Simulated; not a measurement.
# Molecular dynamics, with input and output: GeHBrCl (part 1 of 2)

System: GeHBrCl, multiplicity 2, SMILES [Cl][GeH][Br].
Method: UKS BLYP-d4/6-31G*.

The geometry comes from this level: PBE0-D4/def2-TZVP. Figures and captions count atoms from 1; the log counts them from 0 in places.

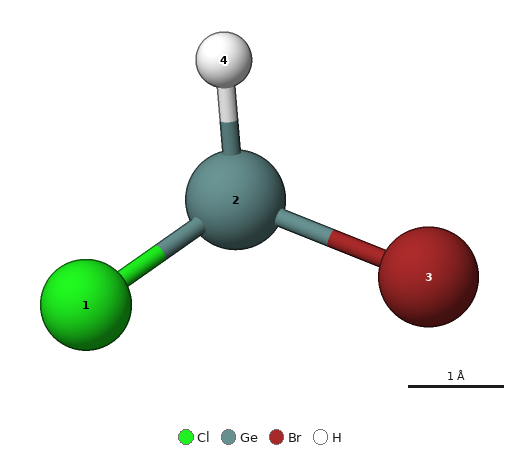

**Figure 1.** The starting structure (ball-and-stick view, seen at a tilt; atoms are numbered from 1 in the order of the input). Sticks mark near contacts. Bond lengths as drawn: Br–Ge 2.31 Å, Cl–Ge 2.15 Å and Ge–H 1.56 Å.

### Input
```yaml
crystal:
  periodic: [false, false, false]
  atoms:
    - {symbol: Cl, position_ang: [-1.869042, 0.399916, -0.447475]}
    - {symbol: Ge, position_ang: [0.269995, 0.163018, -0.472865]}
    - {symbol: Br, position_ang: [0.799613, -1.886537, 0.442643]}
    - {symbol: H, position_ang: [0.855034, 1.263302, 0.457397]}
basis:
  gaussian: {orbitals: "6-31G*"}
magnetization: {spin_polarized: true, initial_magnetization: 1}
hamiltonian: {xc: {name: BLYP}, dispersion: d4}
md: {timestep: 0.5 fs, n_steps: 30, ensemble: nvt_nose_hoover, temperature: 700, initial_velocities: maxwell_boltzmann, seed: 144}
```

Launch command:
```bash
dft run in.yaml --threads 4 --pin off --events-out ev --progress --plain --max-ram 10444MiB
```

### Output
```
Functional definition: BLYP
  name "BLYP"
  cite "Becke, Phys. Rev. A 38, 3098 (1988) doi:10.1103/PhysRevA.38.3098"
  cite "Lee, Yang & Parr, Phys. Rev. B 37, 785 (1988) doi:10.1103/PhysRevB.37.785"
  parameter beta = 0.0042
  parameter a = 0.04918
  parameter b = 0.132
  parameter c = 0.2533
  parameter d = 0.349
  exchange = b88_x(beta = beta)
  correlation = lyp_c(a = a, b = b, c = c, d = d)
984 factors; their error is unknown
mean field evaluation 1: about -139089.9023 eV, gradient 1.6e1 eV
mean field evaluation 2: about -139088.7123 eV, gradient 2.4e1 eV
mean field evaluation 4: about -139090.7363 eV, gradient 1.1e0 eV
mean field evaluation 8: about -139090.7212 eV, gradient 1.0e-1 eV
mean field evaluation 16: about -139090.7213 eV, gradient 3.0e-5 eV
mean field -139090.72127453 eV, -5111.4897277621 hartree, gradient 3.0e-5 eV, S^2 0.751485; 0 other end points of the search recorded, 0 dependent functions left out
the calculation of the forces begins
reference -139090.72156534 eV, -5111.4897384489 hartree; 43, 42 occupied and 48, 49 virtual orbitals, 984 factors
md step     0: t =     0.00 fs  T =   700.0 K  F+E_penalty+E_count = -139090.96790166 eV  E_kin = 0.180964 eV  conserved = -139090.78693766 eV  (28 SCF iters)
these checks for a lower state are left out or cut short: starts, cluster_reference, orbital_swaps, neighbouring_geometries, increment
984 factors; their error is unknown
mean field -139090.72566601 eV, -5111.4898891458 hartree, gradient 1.3e-5 eV, S^2 0.751506; 0 other end points of the search recorded, 0 dependent functions left out
the calculation of the forces begins
reference -139090.72595681 eV, -5111.4898998325 hartree; 43, 42 occupied and 48, 49 virtual orbitals, 984 factors
md step     1: t =     0.50 fs  T =   716.7 K  F+E_penalty+E_count = -139090.97223228 eV  E_kin = 0.185275 eV  conserved = -139090.78695684 eV  (30 SCF iters, 3 dispersion substeps)
[... from here on the SCF iterations and repeated set-up lines of each step are left out, up to the last step ...]
md step     2: t =     1.00 fs  T =   731.5 K  F+E_penalty+E_count = -139090.97608706 eV  E_kin = 0.189108 eV  conserved = -139090.78697880 eV  (31 SCF iters, 3 dispersion substeps)
md step     3: t =     1.50 fs  T =   743.2 K  F+E_penalty+E_count = -139090.97914165 eV  E_kin = 0.192141 eV  conserved = -139090.78700008 eV  (31 SCF iters, 3 dispersion substeps)
md step     4: t =     2.00 fs  T =   750.7 K  F+E_penalty+E_count = -139090.98108466 eV  E_kin = 0.194065 eV  conserved = -139090.78701740 eV  (31 SCF iters, 3 dispersion substeps)
md step     5: t =     2.50 fs  T =   752.9 K  F+E_penalty+E_count = -139090.98166765 eV  E_kin = 0.194635 eV  conserved = -139090.78702825 eV  (31 SCF iters, 3 dispersion substeps)
md step     6: t =     3.00 fs  T =   749.3 K  F+E_penalty+E_count = -139090.98074230 eV  E_kin = 0.193704 eV  conserved = -139090.78703134 eV  (31 SCF iters, 3 dispersion substeps)
md step     7: t =     3.50 fs  T =   739.8 K  F+E_penalty+E_count = -139090.97827951 eV  E_kin = 0.191243 eV  conserved = -139090.78702646 eV  (31 SCF iters, 3 dispersion substeps)
md step     8: t =     4.00 fs  T =   724.7 K  F+E_penalty+E_count = -139090.97437113 eV  E_kin = 0.187342 eV  conserved = -139090.78701476 eV  (31 SCF iters, 3 dispersion substeps)
md step     9: t =     4.50 fs  T =   704.8 K  F+E_penalty+E_count = -139090.96921501 eV  E_kin = 0.182199 eV  conserved = -139090.78699772 eV  (31 SCF iters, 3 dispersion substeps)
md step    10: t =     5.00 fs  T =   681.2 K  F+E_penalty+E_count = -139090.96309063 eV  E_kin = 0.176091 eV  conserved = -139090.78697713 eV  (30 SCF iters, 3 dispersion substeps)
md step    11: t =     5.50 fs  T =   655.1 K  F+E_penalty+E_count = -139090.95632951 eV  E_kin = 0.169349 eV  conserved = -139090.78695523 eV  (31 SCF iters, 3 dispersion substeps)
md step    12: t =     6.00 fs  T =   627.9 K  F+E_penalty+E_count = -139090.94928382 eV  E_kin = 0.162322 eV  conserved = -139090.78693363 eV  (26 SCF iters, 3 dispersion substeps)
md step    13: t =     6.50 fs  T =   600.9 K  F+E_penalty+E_count = -139090.94230102 eV  E_kin = 0.155355 eV  conserved = -139090.78691560 eV  (26 SCF iters, 3 dispersion substeps)
md step    14: t =     7.00 fs  T =   575.4 K  F+E_penalty+E_count = -139090.93569365 eV  E_kin = 0.148763 eV  conserved = -139090.78689875 eV  (25 SCF iters, 3 dispersion substeps)
md step    15: t =     7.50 fs  T =   552.4 K  F+E_penalty+E_count = -139090.92973256 eV  E_kin = 0.142816 eV  conserved = -139090.78688542 eV  (26 SCF iters, 3 dispersion substeps)
md step    16: t =     8.00 fs  T =   532.7 K  F+E_penalty+E_count = -139090.92462837 eV  E_kin = 0.137723 eV  conserved = -139090.78687626 eV  (25 SCF iters, 3 dispersion substeps)
md step    17: t =     8.50 fs  T =   516.9 K  F+E_penalty+E_count = -139090.92052545 eV  E_kin = 0.133629 eV  conserved = -139090.78687144 eV  (26 SCF iters, 3 dispersion substeps)
md step    18: t =     9.00 fs  T =   505.2 K  F+E_penalty+E_count = -139090.91749900 eV  E_kin = 0.130607 eV  conserved = -139090.78687140 eV  (26 SCF iters, 3 dispersion substeps)
md step    19: t =     9.50 fs  T =   497.7 K  F+E_penalty+E_count = -139090.91555289 eV  E_kin = 0.128664 eV  conserved = -139090.78687522 eV  (30 SCF iters, 3 dispersion substeps)
md step    20: t =    10.00 fs  T =   494.1 K  F+E_penalty+E_count = -139090.91462436 eV  E_kin = 0.127736 eV  conserved = -139090.78688314 eV  (25 SCF iters, 3 dispersion substeps)
md step    21: t =    10.50 fs  T =   494.0 K  F+E_penalty+E_count = -139090.91458690 eV  E_kin = 0.127698 eV  conserved = -139090.78689429 eV  (26 SCF iters, 3 dispersion substeps)
md step    22: t =    11.00 fs  T =   496.6 K  F+E_penalty+E_count = -139090.91526061 eV  E_kin = 0.128370 eV  conserved = -139090.78690858 eV  (27 SCF iters, 3 dispersion substeps)
md step    23: t =    11.50 fs  T =   501.0 K  F+E_penalty+E_count = -139090.91642359 eV  E_kin = 0.129531 eV  conserved = -139090.78692522 eV  (26 SCF iters, 3 dispersion substeps)
md step    24: t =    12.00 fs  T =   506.5 K  F+E_penalty+E_count = -139090.91782822 eV  E_kin = 0.130936 eV  conserved = -139090.78694127 eV  (27 SCF iters, 3 dispersion substeps)
md step    25: t =    12.50 fs  T =   511.9 K  F+E_penalty+E_count = -139090.91922860 eV  E_kin = 0.132340 eV  conserved = -139090.78695604 eV  (26 SCF iters, 3 dispersion substeps)
md step    26: t =    13.00 fs  T =   516.5 K  F+E_penalty+E_count = -139090.92040435 eV  E_kin = 0.133525 eV  conserved = -139090.78696722 eV  (27 SCF iters, 3 dispersion substeps)
md step    27: t =    13.50 fs  T =   519.6 K  F+E_penalty+E_count = -139090.92119357 eV  E_kin = 0.134330 eV  conserved = -139090.78697320 eV  (27 SCF iters, 3 dispersion substeps)
md step    28: t =    14.00 fs  T =   521.0 K  F+E_penalty+E_count = -139090.92152144 eV  E_kin = 0.134684 eV  conserved = -139090.78697167 eV  (27 SCF iters, 3 dispersion substeps)
md step    29: t =    14.50 fs  T =   520.8 K  F+E_penalty+E_count = -139090.92142725 eV  E_kin = 0.134625 eV  conserved = -139090.78696212 eV  (27 SCF iters, 3 dispersion substeps)
these checks for a lower state are left out or cut short: starts, cluster_reference, orbital_swaps, neighbouring_geometries, increment
984 factors; their error is unknown
mean field evaluation 224: about -139090.6776 eV, gradient 3.5e-4 eV
mean field -139090.67758335 eV, -5111.4881221407 hartree, gradient 1.0e-5 eV, S^2 0.751912; 0 other end points of the search recorded, 0 dependent functions left out
the calculation of the forces begins
reference -139090.67787419 eV, -5111.4881328288 hartree; 43, 42 occupied and 48, 49 virtual orbitals, 984 factors
984 factors; their error is unknown
mean field -139090.67758335 eV, -5111.4881221407 hartree, gradient 1.0e-5 eV, S^2 0.751912; 2 other end points of the search recorded, 0 dependent functions left out
the calculation of the forces begins
reference -139090.67787419 eV, -5111.4881328288 hartree; 43, 42 occupied and 48, 49 virtual orbitals, 984 factors
md step    30: t =    15.00 fs  T =   519.6 K  F+E_penalty+E_count = -139090.92107586 eV  E_kin = 0.134318 eV  conserved = -139090.78694483 eV  (42 SCF iters, 3 dispersion substeps)
```

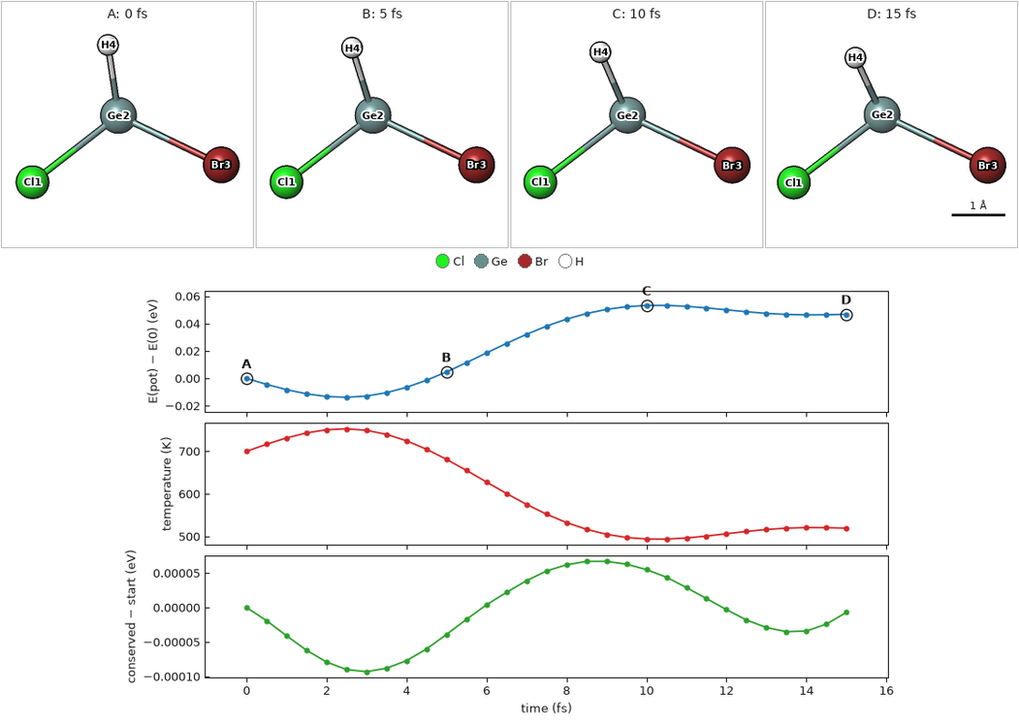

**Figure 2.** Frames of the molecular dynamics (ball-and-stick, seen at a tilt) above the curves, on which the letters mark them. The trajectory kept here has 31 frames over 15 fs. The temperature starts at 700 K, ranges from 494 to 753 K and averages 513 K over the second half. The potential energy ends 0.047 eV above its first value. The conserved quantity stays within 0.00016 eV. After an unweighted best fit of the last frame on the first, the root-mean-square displacement is 0.15 Å.

```
Total energy: -139090.92136669 eV, -5111.4970810133 hartree
Atom 0 at    -1.912768     0.437674    -0.451111 Å, force    -0.608522    -0.199285    -0.295424 eV/Å
Atom 1 at     0.274862     0.181988    -0.490228 Å, force    -0.086042     0.144592    -0.013891 eV/Å
Atom 2 at     0.820198    -1.921193     0.458411 Å, force     0.074262    -0.126620     0.064210 eV/Å
Atom 3 at     0.410390     1.315727     0.586453 Å, force     0.620302     0.181314     0.245105 eV/Å
Dipole moment:     0.297479     0.218161    -0.078578 e Å
```

### Trajectory as extended XYZ (Å, eV, eV/Å), 31 frames, from step=0 to step=30
```
4
Properties=species:S:1:pos:R:3:forces:R:3 step=0 time_fs=0.0 energy=-139090.96790 temperature=700.0
Cl   -1.8690    0.3999   -0.4475   -1.0230   0.1568   0.0428
Ge    0.2700    0.1630   -0.4729    0.6538   0.3243  -0.7736
Br    0.7996   -1.8865    0.4426    0.2338  -0.7966   0.3956
H     0.8550    1.2633    0.4574    0.1353   0.3155   0.3352
4
Properties=species:S:1:pos:R:3:forces:R:3 step=1 time_fs=0.5 energy=-139090.97223 temperature=716.7
Cl   -1.8695    0.4012   -0.4475   -1.0262   0.1405   0.0257
Ge    0.2699    0.1633   -0.4734    0.6515   0.3670  -0.7150
Br    0.8002   -1.8874    0.4430    0.2319  -0.7771   0.3880
H     0.8322    1.2730    0.4655    0.1429   0.2696   0.3012
4
Properties=species:S:1:pos:R:3:forces:R:3 step=2 time_fs=1.0 energy=-139090.97609 temperature=731.5
Cl   -1.8701    0.4025   -0.4475   -1.0292   0.1238   0.0086
Ge    0.2698    0.1635   -0.4740    0.6538   0.4234  -0.6448
Br    0.8008   -1.8884    0.4434    0.2296  -0.7579   0.3805
H     0.8096    1.2833    0.4744    0.1458   0.2106   0.2557
4
Properties=species:S:1:pos:R:3:forces:R:3 step=3 time_fs=1.5 energy=-139090.97914 temperature=743.2
Cl   -1.8707    0.4037   -0.4475   -1.0318   0.1069  -0.0085
Ge    0.2697    0.1638   -0.4746    0.6589   0.4909  -0.5652
Br    0.8014   -1.8893    0.4439    0.2270  -0.7390   0.3729
H     0.7875    1.2941    0.4839    0.1459   0.1412   0.2009
4
Properties=species:S:1:pos:R:3:forces:R:3 step=4 time_fs=2.0 energy=-139090.98109 temperature=750.7
Cl   -1.8714    0.4050   -0.4475   -1.0338   0.0899  -0.0254
Ge    0.2697    0.1640   -0.4752    0.6649   0.5663  -0.4788
Br    0.8021   -1.8903    0.4443    0.2241  -0.7204   0.3652
H     0.7656    1.3052    0.4938    0.1449   0.0642   0.1391
```

Timing: the run behind this (4 atoms in its input) took 25 s of wall time on 4 threads of Intel Xeon Platinum 8375C. The host was shared, and the program was a development build.
